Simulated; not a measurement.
# Charge state +1 of V_Li in LiLaO2 (P2_1/c), part 2 of 3

Wanted: the geometry of V_Li at charge +1 in LiLaO2 (P2_1/c), and the states that it brings. We take a cell of 64 host atoms with 1 Li taken out.

Plane-wave PAW DFT, PBEsol; relaxation and single points of a defect supercell at fixed charge in a uniform background.

So far. Step 2 (Geometry, PBEsol): After 100 cycles the residual stands at 0.010, against 0.0048 at cycle 51 and a least value of 0.0048. The cap of 100 cycles in the input ended the loop.

### Step 3. Relaxing the atoms

Level of this step: plane-wave PAW DFT, PBEsol; relaxation of all atoms of a defect supercell at fixed charge in a uniform background.

Each atom starts 0.05 Å or so off its site in a random direction. Forces are taken at one point at (¼, ¼, ¼). The cell holds 1 electron fewer than the neutral one, with a uniform background that keeps it neutral on the whole.

Run again with a Fermi–Dirac width of 0.01 eV in place of fixed occupations.

Contents of qp1.relax_smeared/input.yaml:

```yaml
crystal:
  lattice:
    - [-7.10172383, 6.15869257, 5.67639954]
    - [4.55785073, -6.15869257, 5.72242795]
    - [7.10172383, 6.15869257, -5.67639954]
  atoms:
    - { symbol: Li, position: [0.33570452, 0.3238903, 0.34722589] }
    - { symbol: Li, position: [0.33570452, 0.8238903, 0.84722589] }
    - { symbol: Li, position: [0.83570452, 0.3238903, 0.84722589] }
    - { symbol: Li, position: [0.83570452, 0.8238903, 0.34722589] }
    - { symbol: Li, position: [0.02333559, 0.4261097, 0.26181421] }
    - { symbol: Li, position: [0.02333559, 0.9261097, 0.76181421] }
    - { symbol: Li, position: [0.52333559, 0.4261097, 0.76181421] }
    - { symbol: Li, position: [0.52333559, 0.9261097, 0.26181421] }
    - { symbol: Li, position: [0.16429548, 0.1761097, 0.65277411] }
    - { symbol: Li, position: [0.16429548, 0.6761097, 0.15277411] }
    - { symbol: Li, position: [0.66429548, 0.1761097, 0.15277411] }
    - { symbol: Li, position: [0.66429548, 0.6761097, 0.65277411] }
    - { symbol: Li, position: [0.47666441, 0.0738903, 0.73818579] }
    - { symbol: Li, position: [0.47666441, 0.5738903, 0.23818579] }
    - { symbol: Li, position: [0.97666441, 0.0738903, 0.23818579] }
    - { symbol: Li, position: [0.97666441, 0.5738903, 0.73818579] }
    - { symbol: La, position: [0.31346854, 0.49787746, 0.61403179] }
    - { symbol: La, position: [0.31346854, 0.99787746, 0.11403179] }
    - { symbol: La, position: [0.81346854, 0.49787746, 0.11403179] }
    - { symbol: La, position: [0.81346854, 0.99787746, 0.61403179] }
    - { symbol: La, position: [0.11615433, 0.25212254, 0.06559107] }
    - { symbol: La, position: [0.11615433, 0.75212254, 0.56559107] }
    - { symbol: La, position: [0.61615433, 0.25212254, 0.56559107] }
    - { symbol: La, position: [0.61615433, 0.75212254, 0.06559107] }
    - { symbol: La, position: [0.18653146, 0.00212254, 0.38596821] }
    - { symbol: La, position: [0.18653146, 0.50212254, 0.88596821] }
    - { symbol: La, position: [0.68653146, 0.00212254, 0.88596821] }
    - { symbol: La, position: [0.68653146, 0.50212254, 0.38596821] }
    - { symbol: La, position: [0.38384567, 0.24787746, 0.93440893] }
    - { symbol: La, position: [0.38384567, 0.74787746, 0.43440893] }
    - { symbol: La, position: [0.88384567, 0.24787746, 0.43440893] }
    - { symbol: La, position: [0.88384567, 0.74787746, 0.93440893] }
    - { symbol: O, position: [0.12729314, 0.05250471, 0.16469353] }
    - { symbol: O, position: [0.12729314, 0.55250471, 0.66469353] }
    - { symbol: O, position: [0.62729314, 0.05250471, 0.66469353] }
    - { symbol: O, position: [0.62729314, 0.55250471, 0.16469353] }
    - { symbol: O, position: [0.11218881, 0.19749529, 0.82478842] }
    - { symbol: O, position: [0.11218881, 0.69749529, 0.32478842] }
    - { symbol: O, position: [0.61218881, 0.19749529, 0.32478842] }
    - { symbol: O, position: [0.61218881, 0.69749529, 0.82478842] }
    - { symbol: O, position: [0.37270686, 0.44749529, 0.83530647] }
    - { symbol: O, position: [0.37270686, 0.94749529, 0.33530647] }
    - { symbol: O, position: [0.87270686, 0.44749529, 0.33530647] }
    - { symbol: O, position: [0.87270686, 0.94749529, 0.83530647] }
    - { symbol: O, position: [0.38781119, 0.30250471, 0.17521158] }
    - { symbol: O, position: [0.38781119, 0.80250471, 0.67521158] }
    - { symbol: O, position: [0.88781119, 0.30250471, 0.67521158] }
    - { symbol: O, position: [0.88781119, 0.80250471, 0.17521158] }
    - { symbol: O, position: [0.08328271, 0.18499896, 0.47130777] }
    - { symbol: O, position: [0.08328271, 0.68499896, 0.97130777] }
    - { symbol: O, position: [0.58328271, 0.18499896, 0.97130777] }
    - { symbol: O, position: [0.58328271, 0.68499896, 0.47130777] }
    - { symbol: O, position: [0.28630881, 0.06500104, 0.64828375] }
    - { symbol: O, position: [0.28630881, 0.56500104, 0.14828375] }
    - { symbol: O, position: [0.78630881, 0.06500104, 0.14828375] }
    - { symbol: O, position: [0.78630881, 0.56500104, 0.64828375] }
    - { symbol: O, position: [0.41671729, 0.31500104, 0.52869223] }
    - { symbol: O, position: [0.41671729, 0.81500104, 0.02869223] }
    - { symbol: O, position: [0.91671729, 0.31500104, 0.02869223] }
    - { symbol: O, position: [0.91671729, 0.81500104, 0.52869223] }
    - { symbol: O, position: [0.21369119, 0.43499896, 0.35171625] }
    - { symbol: O, position: [0.21369119, 0.93499896, 0.85171625] }
    - { symbol: O, position: [0.71369119, 0.43499896, 0.85171625] }
    - { symbol: O, position: [0.71369119, 0.93499896, 0.35171625] }
  supercell: [1, 1, 1]
  defects: [{ vacancy: 11 }]
total_charge: 1
basis:
  ecutwfc: 420
  xc_grid: 2
hamiltonian:
  xc: pbesol
kpoints:
  mp_grid: { grid: [1, 1, 1], shift: [0.25, 0.25, 0.25] }
scf:
  occupations: { method: fermi_dirac, width: 0.01 }
  max_iter: 100
output:
  forces: true
  charged_corrections:
    epsilon: [4.5, 4.58, 4.51]
    static_epsilon: [[20.94, 0.0, 1.74], [0.0, 19.87, 0.0], [1.74, 0.0, 23.55]]
relax:
  f_tol: 0.02
  max_steps: 80
  random_displacement: { amplitude: 0.05, seed: 2520 }
checkpoint:
  write: "../qp1.relax_smeared.run"
  compress: false
  write_wavefunctions: true
  write_every: 100000
```

Started as:

```
$ dft run input.yaml --threads 4 --pin off --max-ram 7536MiB --backend cpu --events-out ev --progress --plain --runs-dir out
```

Numbers of over 12 decimals in the logs are rounded to 6 here.

Log:

```text
[...]
Crystal: 63 atoms, lattice volume = 819.245 Å³
Basis set: ecut = 420 eV, 16015 PW (Γ), exchange–correlation on 150×128×150 points (8 copies of the dense FFT grid, shifted against one another)
Bands: 269, of which v1, the nominal top of the filled ones, is band 206 counted from 1 (205 counted from 0)
Symmetry: 1 space group operations
k-points: 1
[...]
SCF iter   1: F=—  HF=-119677.854109 eV  |F-HF|=—  |Δ(HF+E_count)|=         —  Δρ=2.34e-2  dr2=6.47e0  ethr=1.77e-3  ⟨swp⟩=7.0  Hψ=1035  notcnv=0  defer=49
[...]
SCF iter   9: F=-119677.145335 eV  HF=-119677.145338 eV  |F-HF|=2.82e-6  |Δ(HF+E_count)|=   9.72e-7  Δρ=2.19e-5  dr2=4.49e-6  ethr=2.43e-9  ⟨swp⟩=4.0  Hψ=733  notcnv=0
SCF 1 converged in 9 iterations: F = -119677.145335 eV  dr2 = 4.49e-6
[...]
relax step   1: F+E_penalty+E_count = -119677.14533536 eV  Δ(F+E_penalty+E_count) = +0.000e0 eV  max|allowed force component| = 1.824e0 eV/Å  Δτ_max = 0.0000 Å  (9 SCF iters, dr2 threshold 1.00e-5 eV, accepted)
[... the SCF cycles and remarks between the steps are left out from here to the last step ...]
relax step   2: F+E_penalty+E_count = -119678.09616467 eV  Δ(F+E_penalty+E_count) = -9.508e-1 eV  max|allowed force component| = 6.296e-1 eV/Å  Δτ_max = 0.1904 Å  (7 SCF iters, dr2 threshold 1.00e-4 eV, accepted)
relax step   3: F+E_penalty+E_count = -119678.38127890 eV  Δ(F+E_penalty+E_count) = -2.851e-1 eV  max|allowed force component| = 1.902e-1 eV/Å  Δτ_max = 0.2000 Å  (9 SCF iters, dr2 threshold 2.48e-5 eV, accepted)
relax step   4: F+E_penalty+E_count = -119678.44064292 eV  Δ(F+E_penalty+E_count) = -5.936e-2 eV  max|allowed force component| = 1.415e-1 eV/Å  Δτ_max = 0.2000 Å  (9 SCF iters, dr2 threshold 3.30e-6 eV, accepted)
relax step   5: F+E_penalty+E_count = -119678.45226156 eV  Δ(F+E_penalty+E_count) = -1.162e-2 eV  max|allowed force component| = 4.780e-2 eV/Å  Δτ_max = 0.0336 Å  (8 SCF iters, dr2 threshold 1.83e-6 eV, accepted)
relax step   6: F+E_penalty+E_count = -119678.46028094 eV  Δ(F+E_penalty+E_count) = -8.019e-3 eV  max|allowed force component| = 5.443e-2 eV/Å  Δτ_max = 0.1133 Å  (11 SCF iters, accepted)
relax step   7: F+E_penalty+E_count = -119678.46224411 eV  Δ(F+E_penalty+E_count) = -1.963e-3 eV  max|allowed force component| = 2.412e-2 eV/Å  Δτ_max = 0.0209 Å  (9 SCF iters, accepted)
SCF iter   1: F=—  HF=-119678.463582 eV  |F-HF|=—  |Δ(HF+E_count)|=         —  Δρ=6.55e-4  dr2=4.21e-3  ethr=2.81e-5  ⟨swp⟩=4.0  Hψ=505  notcnv=0  defer=54
[...]
SCF iter   9: F=-119678.463143 eV  HF=-119678.463143 eV  |F-HF|=3.37e-8  |Δ(HF+E_count)|=   1.34e-8  Δρ=1.81e-6  dr2=4.31e-8  ethr=2.43e-11  ⟨swp⟩=3.0  Hψ=687  notcnv=0
SCF 8 converged in 9 iterations: F = -119678.463143 eV  dr2 = 4.31e-8
relax step   8: F+E_penalty+E_count = -119678.46314261 eV  Δ(F+E_penalty+E_count) = -8.985e-4 eV  max|allowed force component| = 5.114e-3 eV/Å  Δτ_max = 0.0254 Å  (9 SCF iters, accepted)
NSCF: frozen V_eff on 1 k-points
the band table was solved once a step of the walk had ended and its energy, with any forces and stress, was formed, with the checks that follow a solve (1336 applications of the Hamiltonian). They found nothing against the state; [...]
SCF converged after 9 iterations
Free energy (F): -119678.463143 eV
[...]
Internal energy: -119678.438489 eV  (E = F + TS)
E sigma→0 (E₀):  -119678.450816 eV
Entropy (-TS):   -0.024653 eV (-0.391 meV/atom)
Fermi energy:    8.397675 eV
[...]
--- Forces (eV/Å), atoms counted from 1 ---
  atom   1  Li    -0.00010209    -0.00159555     0.00034290
  atom   2  Li     0.00034151     0.00042577    -0.00170262
  [... 16 atoms left out ...]
  atom  19  La     0.00099613    -0.00231861     0.00290550
  [... 6 atoms left out ...]
  atom  26  La     0.00029789    -0.00343425     0.00208412
  atom  27  La     0.00171981     0.00230435    -0.00155474
  [... 3 atoms left out ...]
  atom  31  La     0.00072143    -0.00050938     0.00197969
  [... 7 atoms left out ...]
  atom  39  O      0.00054708    -0.00055042     0.00156760
  [... 3 atoms left out ...]
  atom  43  O      0.00184500     0.00401508    -0.00109525
  [... 7 atoms left out ...]
  atom  51  O      0.00016701     0.00120892    -0.00505880
  [... 3 atoms left out ...]
  atom  55  O      0.00110220     0.00034092    -0.00073508
  atom  56  O      0.00240811    -0.00138436    -0.00045036
  [... 7 atoms left out ...]
  max |Σ_I F_I| component: 2.73e-5 eV/Å
--- Charged-cell corrections in eV (Makov–Payne, q = +1.000 e, ε = [[20.940, 0.000, 1.740], [0.000, 19.870, 0.000], [1.740, 0.000, 23.550]]) ---
  F (periodic)     = -119678.463143  (uncorrected; the corrections below are reported, never added to it)
  E_corr1          = +0.103348  (monopole, q²α_M/2ε̄L, of the cell on which ε is isotropic)
  F Makov-Payne    = -119678.359795  (F + E_corr1; no measured alignment; for a localised charge, not one spread in a band: unchecked)
  no potential alignment in this run, which stands beside a crystal: run the host's input off dft write-host-input, and read the two finished runs by dft place-levels (neither reads a slab, a wire or a sheet, whose cell leaves a vacuum)
--- Band table (eV) ---
[...]
--- Relaxed structure (8 steps of the walk, 8 accepted, 0 SCFs on fresh bases) ---
  F+E_penalty+E_count = -119678.46314261 eV   max|allowed force component| = 5.114e-3 eV/Å
  atoms:
    - { symbol: Li, position: [0.334534, 0.320156, 0.348859] }
    - { symbol: Li, position: [0.341812, 0.828418, 0.851293] }
    [... 16 atoms left out ...]
    - { symbol: La, position: [0.813038, 0.996488, 0.616262] }
    [... 6 atoms left out ...]
    - { symbol: La, position: [0.689132, 0.004560, 0.887119] }
    - { symbol: La, position: [0.685735, 0.510565, 0.399023] }
    [... 3 atoms left out ...]
    - { symbol: La, position: [0.859879, 0.735396, 0.907965] }
    [... 7 atoms left out ...]
    - { symbol: O, position: [0.612814, 0.715220, 0.843101] }
    [... 3 atoms left out ...]
    - { symbol: O, position: [0.882993, 0.961469, 0.844702] }
    [... 7 atoms left out ...]
    - { symbol: O, position: [0.584269, 0.695475, 0.456522] }
    [... 3 atoms left out ...]
    - { symbol: O, position: [0.797557, 0.552482, 0.647985] }
    - { symbol: O, position: [0.410574, 0.304374, 0.526942] }
    [... 7 atoms left out ...]
```

Run time: 1.7 min. Hardware: 4 threads of Arm Neoverse V1, shared host; peak memory 1.6 GiB.

Step by step:

```csv
step,energy less that of the first step (eV),largest force component (eV/Å)
1,0.0000,1.8239
2,-0.9508,0.6296
3,-1.2359,0.1902
4,-1.2953,0.1415
5,-1.3069,0.0478
6,-1.3149,0.0544
7,-1.3169,0.0241
8,-1.3178,0.0051
```

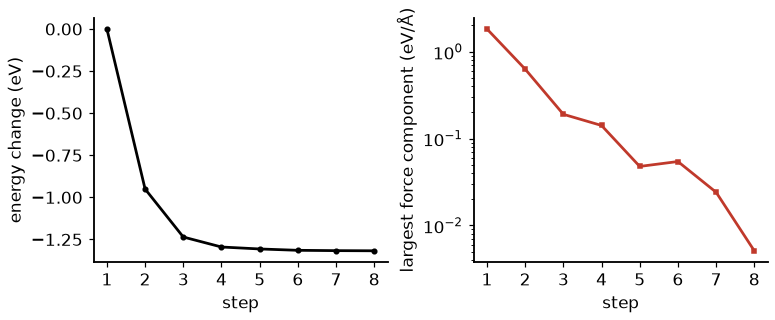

Energy and largest force along the relaxation.

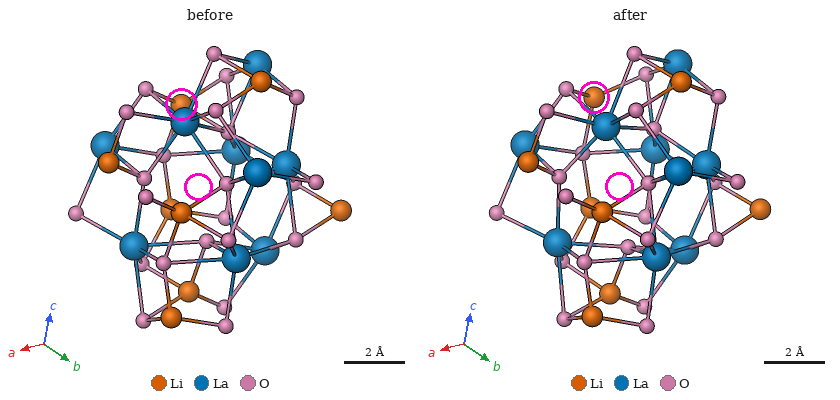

Before and after: the atoms that start within 5 Å of the centre. Li7, which moves most, is ringed if it is among them. A ring with no atom in it marks the empty centre.

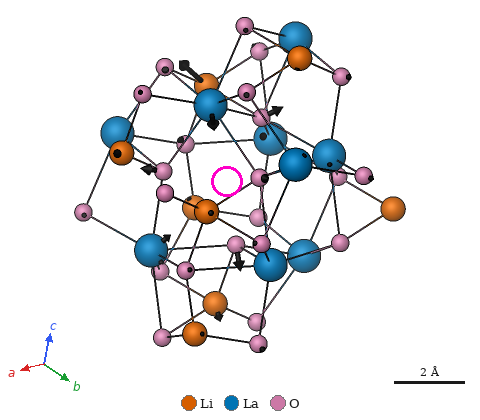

Displacements in the relaxation from the typed sites near the centre, exaggerated, the mean shift taken out; the longest in the cell stands for 0.52 Å. A ring marks the centre wherever it is empty.

The atoms that moved most (Å, from the sites as typed, ahead of the random displacement, the mean shift of all atoms taken out):

```csv
atom,dx,dy,dz,length
Li7,-0.153,0.057,-0.493,0.519
La31,-0.081,-0.242,-0.048,0.259
O51,-0.071,-0.158,0.159,0.235
O39,0.200,-0.001,0.010,0.200
O55,-0.145,0.136,0.003,0.200
La27,0.130,0.015,-0.021,0.133
Li13,-0.018,-0.060,0.103,0.121
O43,0.051,0.027,0.094,0.111
```

The largest force component ends at 0.0051 eV/Å, within the tolerance of 0.02 eV/Å. The energy fell by 1.32 eV, counted from the randomly displaced start.

Neighbours of the ideal centre at the end:

```csv
atom,distance (Å)
O51,2.110
O55,2.191
O43,2.239
O39,2.300
La31,2.509
La27,2.808
O56,2.960
La26,3.093
Li1,3.125
```

(Continued in part 3 of 3.)

[Logs are printed without paths, hosts, clocks, repeated set-up lines and the standing remarks that a program may print on its own settings, such as how far it seeks lower states.]

[Hosts, paths, dates, database ids (printed as entryN), source tags and the programs' standing remarks are cut or masked in the printed files.]

[A defect's name tells the site on which it was built; relaxed atoms can leave that site.]

[For some hosts the program warned that the k-mesh of the response run may be too coarse for force constants and the static dielectric constant; such warnings are not shown here.]
